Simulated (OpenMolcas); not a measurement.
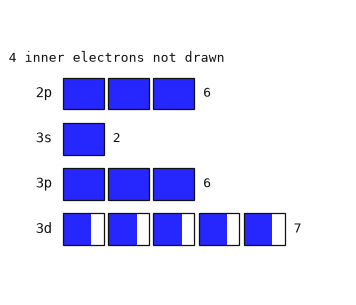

**Figure 1.** The outer shells of the leading configuration of the lowest level: a box for each of the 2l + 1 orbitals, shaded by the share of the shell that is filled, with the electron count at the right.

## Ni³⁺: multiconfigurational calculation

System: Ni³⁺, among 6 point charges of −1.43 e at 2.1 Å, octahedron (Oh), whose field is part of the energies.
Method: state-averaged CASSCF, active space 7 electrons in the shell 3d, basis ANO-RCC-VDZP, DKH2 scalar Hamiltonian, spin-orbit coupling by RASSI with atomic mean-field integrals (OpenMolcas).

Input file:
```
&GATEWAY
Coord
1

Ni 0.0 0.0 0.0
Basis=ANO-RCC-VDZP
Group=XYZ
NoMove
AngMom=0.0 0.0 0.0
AMFI
XField
3 Angstrom 0
2.100000 0.000000 0.000000 -1.430000
0.000000 2.100000 0.000000 -1.430000
0.000000 0.000000 2.100000 -1.430000
&SEWARD
&RASSCF
FileOrb=start.orb
Symmetry=1
Spin=4
nActEl=7 0 0
Inactive=3 6
Ras2=5 0
CIRoot=10 10 1
SDav=10
CIMx=300
Iter=120 100
PrWF=0.3
OrbListing=Nothing
MaxOrb=0
>>> COPY $Project.JobIph JOB001
&RASSCF
FileOrb=start.orb
Symmetry=1
Spin=2
nActEl=7 0 0
Inactive=3 6
Ras2=5 0
CIRoot=40 40 1
SDav=40
CIMx=300
Iter=120 100
PrWF=0.3
OrbListing=Nothing
MaxOrb=0
>>> COPY $Project.JobIph JOB002
&RASSI
NrOfJobIphs=2 10 40
1 2 3 4 5 6 7 8 9 10
1 2 3 4 5 6 7 8 9 10 11 12 13 14 15 16 17 18 19 20 21 22 23 24 25 26 27
28 29 30 31 32 33 34 35 36 37 38 39 40
IphNames
JOB001
JOB002
EJob
SpinOrbit
DIPRint=1.0
SOCoupling=1000.0
Subsets=2
Property=9
'ANGMOM' 1 'ANGMOM' 2 'ANGMOM' 3 'MLTPL  1' 1 'MLTPL  1' 2 'MLTPL  1' 3
'AMFI' 1 'AMFI' 2 'AMFI' 3
SOProperty=3
'ANGMOM' 1 'ANGMOM' 2 'ANGMOM' 3
```

The file start.orb holds starting orbitals from an earlier step. A driver script formed the levels outside the program, from RASSI's spin-orbit matrix and the active-space energies, averaged over the components of each term or state.

Run as:
```bash
OMP_NUM_THREADS=1 MOLCAS_MEM=1689 MOLCAS_PROJECT=a pymolcas a.inp > a.log  # once for each step of the input, in one work folder
```

Log (extracts):
```
--- SEWARD ---
Basis set label: NI.ANO-RCC...5S4P2D1F.

      Electronic valence basis set:
      ------------------
      Associated Effective Charge  28.000000 au
      Associated Actual Charge     28.000000 au
      Nuclear Model: Point charge

      Shell  nPrim  nBasis  Cartesian Spherical Contaminant
         s      21       5        X
         p      15       4        X
         d      10       2                 X
         f       6       1                 X
                  Relativistic Douglas-Kroll-Hess integrals:
                    - DKH order of Hamiltonian: 2
                    - DKH order of Properties : 0
                  Atomic mean-field integrals
--- RASSCF ---
Wave function specifications:
      -----------------------------

      Number of closed shell electrons          18
      Number of electrons in active shells       7
      Max number of holes in RAS1 space          0
      Max nr of electrons in RAS3 space          0
      Number of inactive orbitals                9
      Number of active orbitals                  5
      Number of secondary orbitals              20
      Spin quantum number                      1.5
      State symmetry                             1
Orbital specifications:
      -----------------------

      Symmetry species                           1   2
                                                ag  au
      Frozen orbitals                            0   0
      Inactive orbitals                          3   6
      Active orbitals                            5   0
      RAS1 orbitals                              0   0
      RAS2 orbitals                              5   0
      RAS3 orbitals                              0   0
      Secondary orbitals                         7  13
      Deleted orbitals                           0   0
      Number of basis functions                 15  19
      Number of CSFs                            10
      Number of root(s) required                10
      Iter CI   SX   CI       RASSCF       Energy    max ROT     max BLB   max BLB  Level Ln srch  Step   QN
          iter iter root      energy       change     param      element    value   shift minimum  type update
 Nr of preliminary CI iterations:   1
      Total energies have been shifted. Add                -1000.00 au
        1   1    5    0  -523.01276253    0.00E+00  -1.62E-01*   8  15 1  6.47E-01*  0.00   0.00    SX    NO
        2   1    5    0  -523.32328914   -3.11E-01*  7.96E-02    6  12 2  4.31E-01*  0.00   0.00    SX    NO
        3   1    5    0  -523.36346447   -4.02E-02* -6.33E-02    6  12 2 -2.31E-01*  0.00   0.00    SX    NO
        4   1    5    0  -523.38515791   -2.17E-02* -4.71E-02    6  12 2  1.83E-01*  0.00   0.00    SX    NO
        5   1    5    0  -523.39392083   -8.76E-03* -1.89E-02    6  12 2 -1.38E-01*  0.00   0.56    LS   YES
        6   1    4    0  -523.40852936   -1.46E-02*  2.18E-03    8  15 1  1.05E-02*  0.00   1.09    QN   YES
        7   1    4    0  -523.40864719   -1.18E-04* -5.33E-05    6  12 2  8.59E-04*  0.00   0.98    QN   YES
        8   1    3    0  -523.40864742   -2.33E-07* -7.84E-06    4  10 2  9.36E-05   0.00   1.12    QN   YES
        9   1    2    0  -523.40864742   -3.85E-09   3.47E-07    8  15 1  1.38E-06   0.00   1.01    QN   YES
      Convergence after  9 iterations
       10   1    2    0  -523.40864742   -1.59E-12   3.47E-07    6  12 2 -1.25E-07   0.00   1.01    QN   YES
      Natural orbitals and occupation numbers for root  1
      sym 1:   1.835895   1.835895   1.000000   1.164105   1.164105
      Natural orbitals and occupation numbers for root  2
      sym 1:   1.152269   1.847731   1.000000   1.847731   1.152269
      Natural orbitals and occupation numbers for root  3
      sym 1:   1.852832   1.147168   1.147168   1.852832   1.000000
::    RASSCF root number  1 Total energy:  -1523.44291630
::    RASSCF root number  2 Total energy:  -1523.44291630
::    RASSCF root number  3 Total energy:  -1523.44291630
::    RASSCF root number  4 Total energy:  -1523.43581992
::    RASSCF root number  5 Total energy:  -1523.43581992
::    RASSCF root number  6 Total energy:  -1523.43581992
::    RASSCF root number  7 Total energy:  -1523.42704269
::    RASSCF root number  8 Total energy:  -1523.34107429
::    RASSCF root number  9 Total energy:  -1523.34107429
::    RASSCF root number 10 Total energy:  -1523.34107429
--- RASSCF ---
Wave function specifications:
      -----------------------------

      Number of closed shell electrons          18
      Number of electrons in active shells       7
      Max number of holes in RAS1 space          0
      Max nr of electrons in RAS3 space          0
      Number of inactive orbitals                9
      Number of active orbitals                  5
      Number of secondary orbitals              20
      Spin quantum number                      0.5
      State symmetry                             1
Orbital specifications:
      -----------------------

      Symmetry species                           1   2
                                                ag  au
      Frozen orbitals                            0   0
      Inactive orbitals                          3   6
      Active orbitals                            5   0
      RAS1 orbitals                              0   0
      RAS2 orbitals                              5   0
      RAS3 orbitals                              0   0
      Secondary orbitals                         7  13
      Deleted orbitals                           0   0
      Number of basis functions                 15  19
      Number of CSFs                            40
      Number of root(s) required                40
      Iter CI   SX   CI       RASSCF       Energy    max ROT     max BLB   max BLB  Level Ln srch  Step   QN
          iter iter root      energy       change     param      element    value   shift minimum  type update
 Nr of preliminary CI iterations:   1
      Total energies have been shifted. Add                -1000.00 au
        1   1    3    0  -523.26912040    0.00E+00   6.18E-03    4  11 1 -1.78E-02*  0.00   0.00    SX    NO
        2   1    4    0  -523.26935269   -2.32E-04* -3.64E-03    6  10 2 -1.60E-02*  0.00   0.00    SX    NO
        3   1    4    0  -523.26941117   -5.85E-05*  3.10E-03    6  10 2  1.06E-02*  0.00   0.00    SX    NO
        4   1    4    0  -523.26944605   -3.49E-05* -2.46E-03    6  10 2 -8.78E-03*  0.00   0.00    SX    NO
        5   1    4    0  -523.26946869   -2.26E-05* -1.09E-03    6  10 2  6.98E-03*  0.00   0.56    LS   YES
        6   1    3    0  -523.26950886   -4.02E-05*  7.43E-06    4  11 1 -3.42E-05   0.00   1.01    QN   YES
        7   1    3    0  -523.26950886   -1.32E-09   3.60E-07    6  10 2 -3.14E-06   0.00   1.04    QN   YES
      Convergence after  7 iterations
        8   1    3    0  -523.26950886   -7.96E-12   3.60E-07    6  10 2 -4.68E-07   0.00   1.04    QN   YES
      Natural orbitals and occupation numbers for root  1
      sym 1:   1.684490   0.772908   1.685051   1.597596   1.259955
      Natural orbitals and occupation numbers for root  2
      sym 1:   1.626934   1.626374   1.259955   1.713829   0.772908
      Natural orbitals and occupation numbers for root  3
      sym 1:   1.512234   1.161514   1.535107   1.454925   1.336220
::    RASSCF root number  1 Total energy:  -1523.34344686
::    RASSCF root number  2 Total energy:  -1523.34344686
::    RASSCF root number  3 Total energy:  -1523.34195079
::    RASSCF root number  4 Total energy:  -1523.34195079
::    RASSCF root number  5 Total energy:  -1523.34195079
::    RASSCF root number  6 Total energy:  -1523.34116577
::    RASSCF root number  7 Total energy:  -1523.34116577
::    RASSCF root number  8 Total energy:  -1523.34116577
::    RASSCF root number  9 Total energy:  -1523.33930325
::    RASSCF root number 10 Total energy:  -1523.31139555
::    RASSCF root number 11 Total energy:  -1523.31139555
::    RASSCF root number 12 Total energy:  -1523.31139555
::    RASSCF root number 13 Total energy:  -1523.31017583
::    RASSCF root number 14 Total energy:  -1523.31017583
::    RASSCF root number 15 Total energy:  -1523.31017583
::    RASSCF root number 16 Total energy:  -1523.30852755
::    RASSCF root number 17 Total energy:  -1523.30852755
::    RASSCF root number 18 Total energy:  -1523.30818506
::    RASSCF root number 19 Total energy:  -1523.30818506
::    RASSCF root number 20 Total energy:  -1523.30818506
::    RASSCF root number 21 Total energy:  -1523.30291233
::    RASSCF root number 22 Total energy:  -1523.30291233
::    RASSCF root number 23 Total energy:  -1523.30291233
::    RASSCF root number 24 Total energy:  -1523.29712946
::    RASSCF root number 25 Total energy:  -1523.29712946
::    RASSCF root number 26 Total energy:  -1523.29537447
::    RASSCF root number 27 Total energy:  -1523.29537447
::    RASSCF root number 28 Total energy:  -1523.29537447
::    RASSCF root number 29 Total energy:  -1523.21307897
::    RASSCF root number 30 Total energy:  -1523.21307897
--- RASSI ---
SPIN-FREE ENERGIES:
  (Shifted by EMIN (a.u.) =      -1523.4429162967)

 SF State       Relative EMIN(au)   Rel lowest level(eV)    D:o, cm**(-1)      L_eff

     1             0.0000000000        0.0000000000              0.0000         3.0
     2             0.0000000000        0.0000000000              0.0000         3.0
     3             0.0000000000        0.0000000000              0.0000         3.0
     4             0.0070963731        0.1931021501           1557.4739         3.0
     5             0.0070963731        0.1931021501           1557.4739         3.0
     6             0.0070963731        0.1931021501           1557.4739         3.0
     7             0.0158736108        0.4319429544           3483.8549         3.0
    11             0.0994694375        2.7067012848          21831.0181         4.0
    12             0.0994694375        2.7067012848          21831.0181         4.0
    13             0.1009655021        2.7474112751          22159.3664         4.0
    14             0.1009655021        2.7474112751          22159.3664         4.0
    15             0.1009655021        2.7474112751          22159.3664         4.0
    16             0.1017505309        2.7687729970          22331.6603         4.0
    17             0.1017505309        2.7687729970          22331.6603         4.0
    18             0.1017505309        2.7687729970          22331.6603         4.0
    10             0.1018420058        2.7712621552          22351.7367         1.0
     8             0.1018420058        2.7712621552          22351.7367         1.0
     9             0.1018420058        2.7712621552          22351.7367         1.0
    19             0.1036130504        2.8194547342          22740.4360         4.0
    20             0.1315207512        3.5788619592          28865.4684         2.9
    21             0.1315207512        3.5788619592          28865.4684         2.9
    22             0.1315207512        3.5788619592          28865.4684         2.9
    23             0.1327404650        3.6120520640          29133.1646         5.0
    24             0.1327404650        3.6120520640          29133.1646         5.0
    25             0.1327404650        3.6120520640          29133.1646         5.0
    26             0.1343887496        3.6569041721          29494.9213         4.9
    27             0.1343887496        3.6569041721          29494.9213         4.9
    28             0.1347312388        3.6662237773          29570.0890         4.8
    29             0.1347312388        3.6662237773          29570.0890         4.8
    30             0.1347312388        3.6662237773          29570.0890         4.8
    31             0.1400039682        3.8097020544          30727.3193         4.1
    32             0.1400039682        3.8097020544          30727.3193         4.1
    33             0.1400039682        3.8097020544          30727.3193         4.1
    34             0.1457868328        3.9670618160          31996.5114         2.1
    35             0.1457868328        3.9670618160          31996.5114         2.1
    36             0.1475418227        4.0148175248          32381.6871         2.3
    37             0.1475418227        4.0148175248          32381.6871         2.3
    38             0.1475418227        4.0148175248          32381.6871         2.3
    39             0.2298373311        6.2541923896          50443.4635         3.0
    40             0.2298373311        6.2541923896          50443.4635         3.0
Eigenvalues of complex Hamiltonian:
   -----------------------------------
  (Shifted by EMIN (a.u.) =      -1523.4429162967)

 SO State       Relative EMIN(au)   Rel lowest level(eV)    D:o, cm**(-1)     J-value

     1            -0.0050665500        0.0000000000              0.0000         3.5
     2            -0.0050665500        0.0000000000              0.0000         3.5
     3            -0.0035111371        0.0423249416            341.3737         3.4
     4            -0.0035111371        0.0423249416            341.3737         3.5
     5            -0.0035111371        0.0423249416            341.3737         3.5
     6            -0.0035111371        0.0423249416            341.3737         3.4
     7            -0.0007033837        0.1187278045            957.6043         3.4
     8            -0.0007033837        0.1187278045            957.6043         3.0
     9            -0.0007033837        0.1187278045            957.6043         3.4
    10            -0.0007033837        0.1187278045            957.6043         3.0
    11             0.0019249208        0.1902476137           1534.4505         2.5
    12             0.0019249208        0.1902476137           1534.4505         2.5
    13             0.0064628290        0.3137303853           2530.4062         2.8
    14             0.0064628290        0.3137303853           2530.4062         2.8
    15             0.0065817021        0.3169650884           2556.4958         3.0
    16             0.0065817021        0.3169650884           2556.4958         3.1
    17             0.0065817021        0.3169650884           2556.4958         2.6
    18             0.0065817021        0.3169650884           2556.4958         2.7
    19             0.0090047295        0.3828990231           3088.2889         2.3
    20             0.0090047295        0.3828990231           3088.2889         2.3
    21             0.0091448525        0.3867119627           3119.0423         2.1
    22             0.0091448525        0.3867119627           3119.0423         2.0
    23             0.0091448525        0.3867119627           3119.0423         1.8
    24             0.0091448525        0.3867119627           3119.0423         1.8
    25             0.0177946125        0.6220839245           5017.4452         2.1
    26             0.0177946125        0.6220839245           5017.4452         1.9
    27             0.0177946125        0.6220839245           5017.4452         1.9
    28             0.0177946125        0.6220839245           5017.4452         2.1
    29             0.0969648456        2.7764157145          22393.3029         3.7
    30             0.0969648456        2.7764157145          22393.3029         3.7
    31             0.0969648456        2.7764157145          22393.3029         3.4
    32             0.0969648456        2.7764157145          22393.3029         3.4
    33             0.0987917144        2.8261273473          22794.2543         4.0
    34             0.0987917144        2.8261273473          22794.2543         4.0
    35             0.0987917144        2.8261273473          22794.2543         3.1
    36             0.0987917144        2.8261273473          22794.2543         3.1
    37             0.0998012303        2.8535976758          23015.8174         2.0
    38             0.0998012303        2.8535976758          23015.8174         2.0
    39             0.0998703946        2.8554797307          23030.9972         1.4
    40             0.0998703946        2.8554797307          23030.9972         2.5
    41             0.0998703946        2.8554797307          23030.9972         1.5
Weights of the five most important spin-orbit-free states for each spin-orbit state.

 SO State  Total energy (au)           Spin-free states, spin, and weights
 -------------------------------------------------------------------------------------------------------
    1        -0.005067       3 1.5  0.3214    1 1.5  0.3214    2 1.5  0.3214    4 1.5  0.0110    6 1.5  0.0110
    2        -0.005067       2 1.5  0.3214    3 1.5  0.3214    1 1.5  0.3214    5 1.5  0.0110    6 1.5  0.0110
    3        -0.003511       3 1.5  0.4077    2 1.5  0.2754    1 1.5  0.1624    4 1.5  0.0661    5 1.5  0.0534
    4        -0.003511       1 1.5  0.4023    2 1.5  0.2919    3 1.5  0.1513    6 1.5  0.0691    5 1.5  0.0474
    5        -0.003511       1 1.5  0.3994    2 1.5  0.2921    3 1.5  0.1540    6 1.5  0.0687    5 1.5  0.0479
    6        -0.003511       3 1.5  0.4144    2 1.5  0.2680    1 1.5  0.1632    4 1.5  0.0661    5 1.5  0.0531
    7        -0.000703       3 1.5  0.2976    1 1.5  0.2150    2 1.5  0.1868    5 1.5  0.1059    6 1.5  0.1003
    8        -0.000703       2 1.5  0.2784    1 1.5  0.2517    3 1.5  0.1693    4 1.5  0.1198    6 1.5  0.0863
    9        -0.000703       3 1.5  0.2933    1 1.5  0.2256    2 1.5  0.1806    5 1.5  0.1142    6 1.5  0.0983
   10        -0.000703       2 1.5  0.2868    1 1.5  0.2403    3 1.5  0.1723    4 1.5  0.1110    6 1.5  0.0908
   11         0.001925       2 1.5  0.3058    3 1.5  0.3058    1 1.5  0.3058    5 1.5  0.0273    4 1.5  0.0273
   12         0.001925       3 1.5  0.3058    2 1.5  0.3058    1 1.5  0.3058    4 1.5  0.0273    5 1.5  0.0273
```

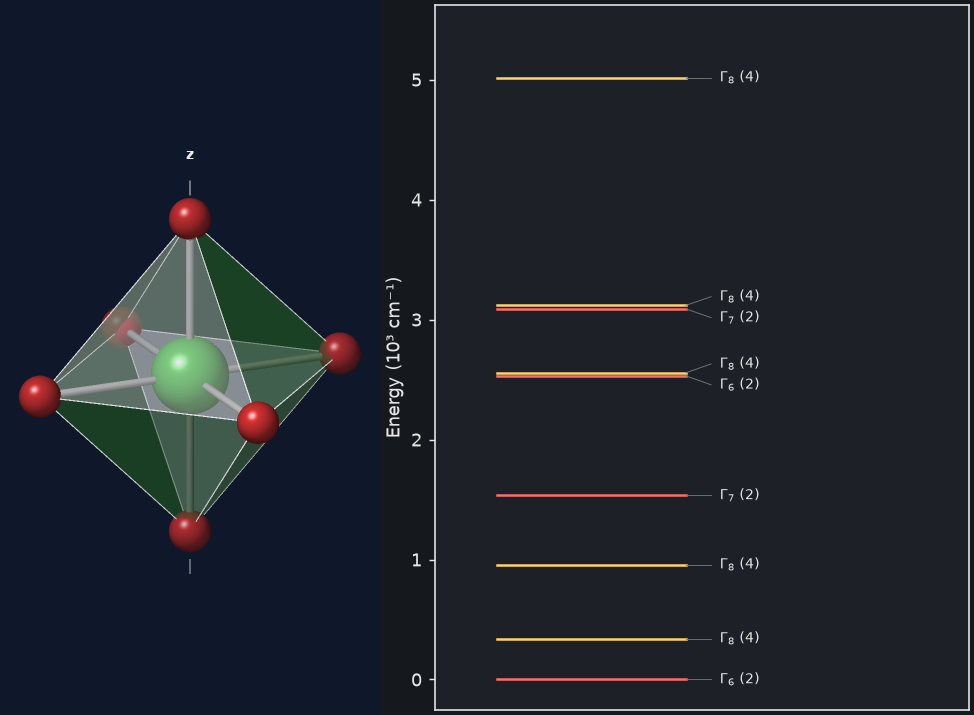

**Figure 2.** Ni³⁺ (3d⁷) among 6 point charges of −1.43 e at 2.1 Å, arranged as: octahedron (Oh), with its levels. Labels give the representation in O, Td, D4 or D3 as the site allows (double group for half-integer spin) where it could be assigned and, in brackets, the degeneracy; spin-free states, where drawn, share the zero of the spin-orbit levels. The ground level is Γ₆, a Kramers doublet, 100 % from states of spin multiplicity 4. Its principal g values are 4.91, 4.91 and 4.91, isotropic. The next level lies at 341 cm⁻¹ (Γ₈).

Results in brief:

- outcome: converged
- energy of the lowest spin-free term: −1523.44292 hartree
- energy of the lowest spin-orbit level: −1523.44798 hartree
- largest spread among components of a term: 0.0 cm⁻¹
- hardware: 1 thread of Arm Neoverse V1, 112 GiB of memory available, shared host
- wall time: 10 s

Remarks:

Without dynamic correlation the splittings between terms come out too large, often by 20 to 50 %. To bear in mind: point charges lack covalency, field too small at true ligand charges; small active space favours high spin, ground spin may be wrong.
